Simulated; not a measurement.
In doubt: masses and optical values from hybrid runs of this build are listed as unsure (in some of the runs), which bears on the screening that GW takes from such a start.

The crystal is WO3 (P4/nmm).

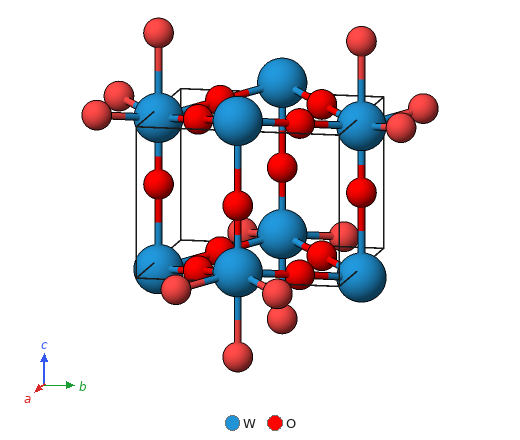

The structure (tungsten blue, oxygen red). Some periodic images of atoms are drawn too.

The database entry behind the starting cell lists a temperature of 1200 K, so it need not match the best structure at ambient conditions.

It takes space group P4/nmm (No. 129, tetragonal). The conventional cell has a = 5.303 Å, b = 5.303 Å, c = 3.935 Å, α = 90.00°, β = 90.00°, γ = 90.00°. Nearest to W lie 6 O at 1.73 to 2.21 Å. Nearest to O lie 2 W at 1.89 Å. Nearest to O lie 2 W at 1.73 to 2.21 Å. Farther neighbours and most contacts between anions are not listed.

```xyz
8
Lattice="5.3031 0.0000 0.0000 0.0000 5.3031 0.0000 0.0000 0.0000 3.9348" Properties=species:S:1:pos:R:3 pbc="T T T"
W     2.6515    0.0000    3.6735
W     0.0000    2.6515    0.2613
O     1.3258    3.9773    0.0000
O     3.9773    3.9773    0.0000
O     3.9773    1.3258    0.0000
O     1.3258    1.3258    0.0000
O     2.6515    0.0000    1.9438
O     0.0000    2.6515    1.9910
```

The cell and positions come from the Crystallography Open Database and are kept as given unless a step says otherwise. Spin-orbit coupling is left out unless a run names it. PAW set soft_2, made with PBE.

Gaps computed with an electronic-structure code without a self-energy: HSE06 1.75 eV and PBE0 2.48 eV.

Q: Estimate the G0W0@HSE06 gap with 4×4×4 mesh, 993 empty bands, screening to 250 eV, default PAW files.

About 1.87 eV: on its mesh the run moves the gap from 1.75 eV by +0.12 eV. Among the scalar-relativistic levels given, HSE06 is nearest (−0.12 eV). Bands and cutoff are finite, so the gap is not at the basis limit. The miss can reach some tenths of an eV and take either sign; the mesh is an error of its own. The 4×4×4 mesh is coarse for this cell (its supercell is 16 Å along the shortest edge). The RPA ε∞ on it, from the HSE06 start, is 3.67 and 5.30; such meshes misread the long-range screening, most where the gap is narrow. The many-body steps are scalar-relativistic: spin-orbit coupling is not in them.

Measured cost of the runs behind these results (WO3, 8 atoms, k-mesh 4×4×4, cutoff 420 eV), all on 1 × NVIDIA H100 80GB HBM3 (shared by up to 3 runs) with 3 threads of AMD EPYC 7R13 (Zen 3), shared host:

| run | level | empty bands | screening cutoff | frequencies | wall time |
| --- | --- | --- | --- | --- | --- |
| SCF and bands | HSE06 | – | – | – | 22 s |
| G0W0 | HSE06 | 993 | 250 eV | contour deformation | 4.4 min |
| SCF and bands | PBE0 | – | – | – | 30 s |

[Paths, hosts, dates, memory and timing lines, banners, echoed tables and standing remarks are left out of the program output.]

[Logs are printed without paths, hosts, clocks, repeated set-up lines and the standing remarks that a program may print on its own settings, such as how far it seeks lower states.]

[Runs of the session that timed out or met a known fault of the program may be left out.]

[Cells called generated may have been cut or substituted from an entry of the Crystallography Open Database or the Materials Project.]

[Hosts, paths, dates, database ids (printed as entryN), source tags and the programs' standing remarks are cut or masked in the printed files.]
